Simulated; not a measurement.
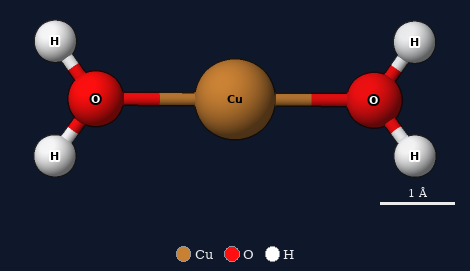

*The input geometry (ball-and-stick view, seen on its broad side). Sticks mark near contacts.*

Bond lengths as drawn: Cu–O 1.91 Å and H–O 0.96 Å.

**CuH4O2 (charge +1): molecular dynamics**

CuH4O2, charge +1, computed with RKS revPBE/6-31G*.

The geometry comes from this level: PBE0-D4/def2-TZVP.

## Input file
```yaml
crystal:
  periodic: [false, false, false]
  atoms:
    - {symbol: Cu, position_ang: [-0.002425, 0.001084, 0.000018]}
    - {symbol: O, position_ang: [0.062321, 0.119712, 1.901573]}
    - {symbol: H, position_ang: [-0.533734, 0.663489, 2.427340]}
    - {symbol: H, position_ang: [0.850528, -0.057904, 2.425597]}
    - {symbol: O, position_ang: [-0.071922, -0.115365, -1.901502]}
    - {symbol: H, position_ang: [-0.880215, -0.023836, -2.416992]}
    - {symbol: H, position_ang: [0.575437, -0.587179, -2.436045]}
basis:
  gaussian: {orbitals: "6-31G*"}
total_charge: 1
hamiltonian: {xc: {name: revPBE}}
md: {timestep: 0.5 fs, n_steps: 15, ensemble: nvt_langevin, temperature: 500, initial_velocities: maxwell_boltzmann, friction: 0.01, seed: 158}
scf: {omitted_lower_state_checks: [starts]}
```

Hardware: 4 threads of Arm Neoverse V1, 23 GiB of memory available, shared host.

Launch command:
```bash
dft run in.yaml --threads 4 --pin off --events-out ev --progress --plain --max-ram 3916MiB
```

## Log
```
Functional definition: revPBE
  name "revPBE"
  cite "Zhang & Yang, Phys. Rev. Lett. 80, 890 (1998) doi:10.1103/PhysRevLett.80.890"
  cite "Perdew, Burke & Ernzerhof, Phys. Rev. Lett. 77, 3865 (1996) doi:10.1103/PhysRevLett.77.3865"
  parameter kappa = 1.245
  parameter beta = 0.06672455060314922
  exchange = pbe_x(kappa = kappa, mu = beta*pi^2/3)
  correlation = pbe_c(beta = beta)
these checks for a lower state are left out or cut short: starts
824 factors; their error is unknown
mean field evaluation 1: about -48753.8514 eV, gradient 1.4e2 eV
mean field evaluation 2: about -47842.1504 eV, gradient 4.6e2 eV
mean field evaluation 4: about -48772.0008 eV, gradient 8.7e1 eV
mean field evaluation 8: about -48781.4878 eV, gradient 5.4e-1 eV
mean field evaluation 16: about -48781.4691 eV, gradient 1.3e-4 eV
mean field -48781.46908747 eV, -1792.6859236973 hartree, gradient 3.4e-6 eV, S^2 0.000000; 0 other end points of the search recorded, 0 dependent functions left out
the calculation of the forces begins
reference -48781.46914126 eV, -1792.6859256741 hartree; 24, 24 occupied and 50, 50 virtual orbitals, 824 factors
md step     0: t =     0.00 fs  T =   428.6 K  F+E_penalty+E_count = -48781.46908747 eV  E_kin = 0.387780 eV  (27 SCF iters)
these checks for a lower state are left out or cut short: starts, cluster_reference, orbital_swaps, neighbouring_geometries, increment
824 factors; their error is unknown
mean field -48781.49230718 eV, -1792.6867770057 hartree, gradient 3.3e-5 eV, S^2 0.000000; 0 other end points of the search recorded, 0 dependent functions left out
[... from here on the field's lines of each further geometry are left out, up to the last ...]
md step     1: t =     0.50 fs  T =   463.3 K  F+E_penalty+E_count = -48781.49230718 eV  E_kin = 0.419163 eV  (25 SCF iters)
md step     2: t =     1.00 fs  T =   448.1 K  F+E_penalty+E_count = -48781.47886382 eV  E_kin = 0.405419 eV  (26 SCF iters)
md step     3: t =     1.50 fs  T =   395.5 K  F+E_penalty+E_count = -48781.43632457 eV  E_kin = 0.357875 eV  (25 SCF iters)
md step     4: t =     2.00 fs  T =   355.6 K  F+E_penalty+E_count = -48781.37902615 eV  E_kin = 0.321789 eV  (25 SCF iters)
md step     5: t =     2.50 fs  T =   315.7 K  F+E_penalty+E_count = -48781.32752092 eV  E_kin = 0.285636 eV  (25 SCF iters)
md step     6: t =     3.00 fs  T =   333.2 K  F+E_penalty+E_count = -48781.29646832 eV  E_kin = 0.301521 eV  (26 SCF iters)
md step     7: t =     3.50 fs  T =   328.5 K  F+E_penalty+E_count = -48781.29488378 eV  E_kin = 0.297210 eV  (26 SCF iters)
md step     8: t =     4.00 fs  T =   356.2 K  F+E_penalty+E_count = -48781.32277502 eV  E_kin = 0.322318 eV  (26 SCF iters)
md step     9: t =     4.50 fs  T =   380.2 K  F+E_penalty+E_count = -48781.36747441 eV  E_kin = 0.343968 eV  (26 SCF iters)
md step    10: t =     5.00 fs  T =   421.1 K  F+E_penalty+E_count = -48781.41203173 eV  E_kin = 0.381060 eV  (26 SCF iters)
md step    11: t =     5.50 fs  T =   436.2 K  F+E_penalty+E_count = -48781.43970415 eV  E_kin = 0.394650 eV  (25 SCF iters)
md step    12: t =     6.00 fs  T =   425.2 K  F+E_penalty+E_count = -48781.43664233 eV  E_kin = 0.384758 eV  (25 SCF iters)
md step    13: t =     6.50 fs  T =   391.8 K  F+E_penalty+E_count = -48781.40633359 eV  E_kin = 0.354474 eV  (25 SCF iters)
md step    14: t =     7.00 fs  T =   357.9 K  F+E_penalty+E_count = -48781.37058965 eV  E_kin = 0.323878 eV  (25 SCF iters)
the calculation of the forces begins
reference -48781.34825512 eV, -1792.6814831903 hartree; 24, 24 occupied and 50, 50 virtual orbitals, 824 factors
these checks for a lower state are left out or cut short: starts
824 factors; their error is unknown
mean field -48781.34820113 eV, -1792.6814812062 hartree, gradient 4.0e-5 eV, S^2 0.000000; 0 other end points of the search recorded, 0 dependent functions left out
the calculation of the forces begins
reference -48781.34825512 eV, -1792.6814831903 hartree; 24, 24 occupied and 50, 50 virtual orbitals, 824 factors
md step    15: t =     7.50 fs  T =   343.8 K  F+E_penalty+E_count = -48781.34820113 eV  E_kin = 0.311102 eV  (12 SCF iters)
```

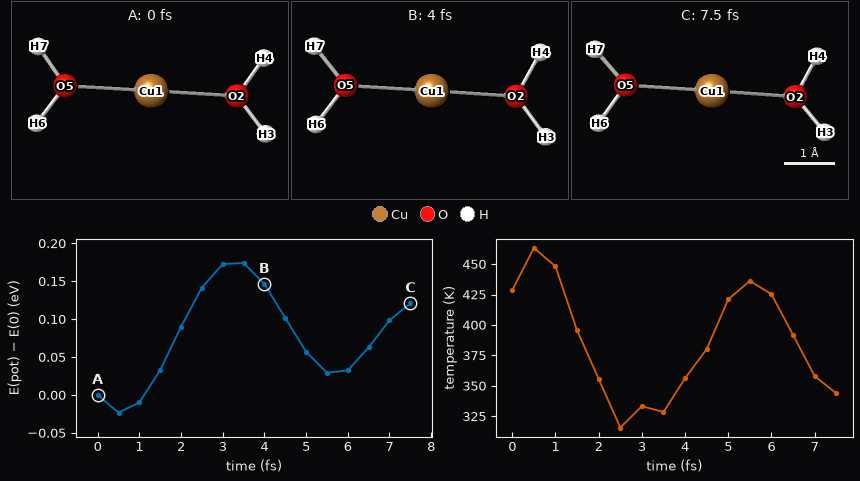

*Frames of the molecular dynamics (ball-and-stick, seen at an oblique angle) above the curves, on which the letters mark them.*

The trajectory kept here has 16 frames over 7.5 fs. The temperature starts at 429 K, ranges from 316 to 463 K and averages 389 K over the second half. The potential energy ends 0.121 eV above its first value. After an unweighted best fit of the last frame on the first, the root-mean-square displacement is 0.07 Å, and H4 has moved furthest (0.13 Å).

```
Total energy: -48781.34825512 eV, -1792.6814831903 hartree
Atom 0 at     0.002027     0.029683    -0.000640 Å, force    -0.057516    -0.086812     0.055084 eV/Å
Atom 1 at     0.009910     0.048974     1.893417 Å, force    -1.331743    -1.112568    -3.391868 eV/Å
Atom 2 at    -0.509587     0.645973     2.405208 Å, force    -0.831596     1.286244     1.246672 eV/Å
Atom 3 at     0.852403    -0.098418     2.261219 Å, force     2.276553    -0.202640     1.502774 eV/Å
Atom 4 at    -0.068679    -0.149932    -1.869733 Å, force    -0.118997     0.425269     1.325127 eV/Å
Atom 5 at    -0.866074     0.012201    -2.377268 Å, force    -1.103219     0.355730    -0.296050 eV/Å
Atom 6 at     0.501464    -0.588482    -2.499059 Å, force     1.166518    -0.665224    -0.441739 eV/Å
Dipole moment:     0.029043     0.054596    -0.077710 e Å
Checks for a lower state left out: starts
```

## Trajectory as extended XYZ (Å, eV, eV/Å), 16 frames, from step=0 to step=15
```
7
Properties=species:S:1:pos:R:3:forces:R:3 step=0 time_fs=0.0 energy=-48781.46909 temperature=428.6
Cu   -0.0024    0.0011    0.0000    0.0037  -0.0017   0.0000
O     0.0623    0.1197    1.9016   -0.2306  -0.4339  -1.7530
H    -0.5337    0.6635    2.4273   -0.4741   0.4842   0.4433
H     0.8505   -0.0579    2.4256    0.6650  -0.1190   0.4424
O    -0.0719   -0.1154   -1.9015    0.1941   0.4501   1.7527
H    -0.8802   -0.0238   -2.4170   -0.6811   0.0387  -0.4343
H     0.5754   -0.5872   -2.4360    0.5230  -0.4185  -0.4512
7
Properties=species:S:1:pos:R:3:forces:R:3 step=1 time_fs=0.5 energy=-48781.49231 temperature=463.3
Cu   -0.0018    0.0029    0.0000    0.0020  -0.0122   0.0068
O     0.0598    0.1153    1.9015    0.0905  -0.3635  -1.2260
H    -0.5457    0.6687    2.4259   -0.0290   0.1726   0.2498
H     0.8718   -0.0697    2.4174   -0.0940   0.1234   0.1039
O    -0.0721   -0.1173   -1.8998    0.1841   0.1748   1.0420
H    -0.8887   -0.0239   -2.4219   -0.2485  -0.0011  -0.1295
H     0.5780   -0.5930   -2.4519    0.0949  -0.0941  -0.0470
7
Properties=species:S:1:pos:R:3:forces:R:3 step=2 time_fs=1.0 energy=-48781.47886 temperature=448.1
Cu   -0.0012    0.0048   -0.0003   -0.0021  -0.0210   0.0190
O     0.0571    0.1108    1.9013    0.3147  -0.2629  -0.7700
H    -0.5571    0.6749    2.4258    0.4089  -0.1424   0.0452
H     0.8918   -0.0818    2.4087   -0.7480   0.3383  -0.1535
O    -0.0723   -0.1194   -1.8977    0.1324  -0.0651   0.3575
H    -0.8971   -0.0232   -2.4278    0.1769  -0.0419   0.1721
H     0.5805   -0.5994   -2.4669   -0.2827   0.1950   0.3297
7
Properties=species:S:1:pos:R:3:forces:R:3 step=3 time_fs=1.5 energy=-48781.43633 temperature=395.5
Cu   -0.0006    0.0068   -0.0006   -0.0086  -0.0274   0.0338
O     0.0543    0.1063    1.9009    0.4642  -0.1465  -0.3809
H    -0.5671    0.6818    2.4273    0.8101  -0.4417  -0.1586
H     0.9097   -0.0936    2.3999   -1.2899   0.5206  -0.3433
O    -0.0725   -0.1215   -1.8954    0.0299  -0.2468  -0.2460
H    -0.9050   -0.0229   -2.4340    0.5606  -0.0781   0.4540
H     0.5816   -0.6057   -2.4798   -0.5664   0.4200   0.6410
7
Properties=species:S:1:pos:R:3:forces:R:3 step=4 time_fs=2.0 energy=-48781.37903 temperature=355.6
Cu    0.0000    0.0087   -0.0008   -0.0135  -0.0332   0.0471
O     0.0512    0.1017    1.9003    0.5809  -0.0504  -0.0870
H    -0.5752    0.6882    2.4286    1.1285  -0.6832  -0.3223
H     0.9251   -0.1031    2.3913   -1.7166   0.6656  -0.4746
O    -0.0725   -0.1235   -1.8929   -0.0369  -0.3917  -0.7320
H    -0.9109   -0.0221   -2.4385    0.8337  -0.1016   0.6682
H     0.5815   -0.6110   -2.4917   -0.7760   0.5946   0.9006
7
Properties=species:S:1:pos:R:3:forces:R:3 step=5 time_fs=2.5 energy=-48781.32752 temperature=315.7
Cu    0.0005    0.0106   -0.0008   -0.0157  -0.0389   0.0605
O     0.0481    0.0969    1.9000    0.6311   0.0241   0.0714
H    -0.5818    0.6930    2.4289    1.3601  -0.8569  -0.4304
H     0.9365   -0.1103    2.3815   -1.9909   0.7654  -0.5238
O    -0.0723   -0.1257   -1.8905   -0.0330  -0.4950  -1.0544
H    -0.9130   -0.0196   -2.4401    0.9528  -0.1091   0.7809
H     0.5802   -0.6141   -2.5025   -0.9045   0.7104   1.0958
7
Properties=species:S:1:pos:R:3:forces:R:3 step=6 time_fs=3.0 energy=-48781.29647 temperature=333.2
Cu    0.0009    0.0127   -0.0008   -0.0175  -0.0442   0.0726
O     0.0449    0.0919    1.8998    0.6240   0.0729   0.1071
H    -0.5864    0.6962    2.4277    1.5125  -0.9667  -0.4839
H     0.9437   -0.1166    2.3698   -2.1281   0.8282  -0.5014
O    -0.0721   -0.1281   -1.8882    0.0047  -0.5410  -1.1987
H    -0.9111   -0.0156   -2.4391    0.9340  -0.1003   0.8046
H     0.5766   -0.6153   -2.5103   -0.9295   0.7511   1.1997
7
Properties=species:S:1:pos:R:3:forces:R:3 step=7 time_fs=3.5 energy=-48781.29488 temperature=328.5
Cu    0.0013    0.0147   -0.0007   -0.0203  -0.0494   0.0816
O     0.0414    0.0866    1.8996    0.5398   0.1024   0.0288
H    -0.5875    0.6977    2.4260    1.5762  -1.0098  -0.4901
H     0.9448   -0.1222    2.3564   -2.0981   0.8447  -0.4061
O    -0.0717   -0.1309   -1.8861    0.0464  -0.5356  -1.1910
H    -0.9073   -0.0117   -2.4354    0.8235  -0.0793   0.7616
H     0.5710   -0.6156   -2.5148   -0.8676   0.7270   1.2152
7
Properties=species:S:1:pos:R:3:forces:R:3 step=8 time_fs=4.0 energy=-48781.32278 temperature=356.2
Cu    0.0015    0.0166   -0.0007   -0.0244  -0.0544   0.0888
O     0.0378    0.0814    1.8995    0.3871   0.0949  -0.1769
H    -0.5846    0.6961    2.4242    1.5231  -0.9595  -0.4334
H     0.9392   -0.1261    2.3423   -1.8811   0.8055  -0.2416
O    -0.0714   -0.1338   -1.8838    0.0810  -0.4902  -1.0724
H    -0.9025   -0.0076   -2.4297    0.6550  -0.0488   0.6751
H     0.5639   -0.6144   -2.5167   -0.7407   0.6523   1.1604
7
Properties=species:S:1:pos:R:3:forces:R:3 step=9 time_fs=4.5 energy=-48781.36747 temperature=380.2
Cu    0.0018    0.0184   -0.0007   -0.0296  -0.0597   0.0934
O     0.0338    0.0765    1.8995    0.1664   0.0486  -0.5033
H    -0.5784    0.6920    2.4214    1.3617  -0.8157  -0.3117
H     0.9284   -0.1269    2.3282   -1.4868   0.7127  -0.0168
O    -0.0710   -0.1366   -1.8816    0.0924  -0.4078  -0.8668
H    -0.8965   -0.0033   -2.4234    0.4387  -0.0050   0.5646
H     0.5551   -0.6114   -2.5170   -0.5428   0.5269   1.0406
7
Properties=species:S:1:pos:R:3:forces:R:3 step=10 time_fs=5.0 energy=-48781.41203 temperature=421.1
Cu    0.0020    0.0202   -0.0007   -0.0349  -0.0655   0.0928
O     0.0298    0.0718    1.8993   -0.1537  -0.0177  -0.9289
H    -0.5702    0.6865    2.4178    1.1224  -0.6022  -0.1440
H     0.9137   -0.1249    2.3144   -0.9149   0.5708   0.2664
O    -0.0704   -0.1391   -1.8796    0.0731  -0.2827  -0.5573
H    -0.8896    0.0002   -2.4167    0.1717   0.0541   0.4282
H     0.5446   -0.6071   -2.5156   -0.2637   0.3431   0.8428
7
Properties=species:S:1:pos:R:3:forces:R:3 step=11 time_fs=5.5 energy=-48781.43970 temperature=436.2
Cu    0.0023    0.0221   -0.0007   -0.0398  -0.0719   0.0876
O     0.0259    0.0674    1.8989   -0.5301  -0.1434  -1.4713
H    -0.5598    0.6793    2.4130    0.7854  -0.2912   0.0964
H     0.8971   -0.1210    2.3010   -0.1896   0.3918   0.5973
O    -0.0699   -0.1415   -1.8779    0.0796  -0.1350  -0.1333
H    -0.8815    0.0032   -2.4091   -0.1769   0.1330   0.2420
H     0.5336   -0.6016   -2.5132    0.0713   0.1168   0.5812
7
Properties=species:S:1:pos:R:3:forces:R:3 step=12 time_fs=6.0 energy=-48781.43664 temperature=425.2
Cu    0.0025    0.0240   -0.0008   -0.0448  -0.0784   0.0812
O     0.0222    0.0629    1.8984   -0.9044  -0.3653  -2.1262
H    -0.5476    0.6700    2.4069    0.3468   0.1332   0.4252
H     0.8811   -0.1156    2.2877    0.6355   0.1958   0.9544
O    -0.0699   -0.1438   -1.8763    0.1121   0.0147   0.3507
H    -0.8740    0.0061   -2.4006   -0.5558   0.2188   0.0262
H     0.5238   -0.5958   -2.5096    0.4106  -0.1188   0.2886
7
Properties=species:S:1:pos:R:3:forces:R:3 step=13 time_fs=6.5 energy=-48781.40633 temperature=391.8
Cu    0.0024    0.0258   -0.0008   -0.0497  -0.0835   0.0732
O     0.0183    0.0583    1.8974   -1.2133  -0.6319  -2.7412
H    -0.5345    0.6609    2.4028   -0.1113   0.5851   0.7638
H     0.8677   -0.1098    2.2756    1.4149   0.0156   1.2638
O    -0.0697   -0.1460   -1.8745    0.1126   0.1624   0.8069
H    -0.8684    0.0084   -2.3918   -0.8779   0.2936  -0.1638
H     0.5153   -0.5912   -2.5056    0.7247  -0.3412  -0.0027
7
Properties=species:S:1:pos:R:3:forces:R:3 step=14 time_fs=7.0 energy=-48781.37059 temperature=357.9
Cu    0.0023    0.0277   -0.0007   -0.0536  -0.0864   0.0645
O     0.0142    0.0536    1.8958   -1.3711  -0.8885  -3.1755
H    -0.5215    0.6529    2.4025   -0.5160   0.9814   1.0438
H     0.8580   -0.1038    2.2670    1.9891  -0.1218   1.4532
O    -0.0692   -0.1480   -1.8722    0.0424   0.2991   1.1432
H    -0.8656    0.0101   -2.3838   -1.0747   0.3433  -0.2777
H     0.5078   -0.5886   -2.5021    0.9839  -0.5272  -0.2515
7
Properties=species:S:1:pos:R:3:forces:R:3 step=15 time_fs=7.5 energy=-48781.34820 temperature=343.8
Cu    0.0020    0.0297   -0.0006   -0.0575  -0.0868   0.0551
O     0.0099    0.0490    1.8934   -1.3317  -1.1126  -3.3919
H    -0.5096    0.6460    2.4052   -0.8316   1.2862   1.2467
H     0.8524   -0.0984    2.2612    2.2766  -0.2026   1.5028
O    -0.0687   -0.1499   -1.8697   -0.1190   0.4253   1.3251
H    -0.8661    0.0122   -2.3773   -1.1032   0.3557  -0.2960
H     0.5015   -0.5885   -2.4991    1.1665  -0.6652  -0.4417
```

## Key numbers

```json
{"quantity": "outcome", "value": "finished"}
{"quantity": "mean temperature over the second half", "value": "389 K"}
{"quantity": "trajectory", "value": "15 steps, 7.5 fs"}
{"quantity": "ensemble", "value": "nvt_langevin"}
{"quantity": "temperature in the input", "value": "500 K"}
{"quantity": "time step", "value": "0.5 fs"}
{"quantity": "potential energy (last step)", "value": "−48781.3483 eV"}
{"quantity": "SCF solution under orbital rotations (last step)", "value": "stable"}
{"quantity": "largest force (length of the vector) (last step)", "value": "3.810 eV/Å"}
{"quantity": "wall time", "value": "10 s (CPU time 35 s)"}
{"quantity": "peak memory", "value": "0.31 GiB"}
```

## Remarks

So short a trajectory is not equilibrated. The logged temperature at the start can lie below the typed one, since it is counted over all degrees of freedom.
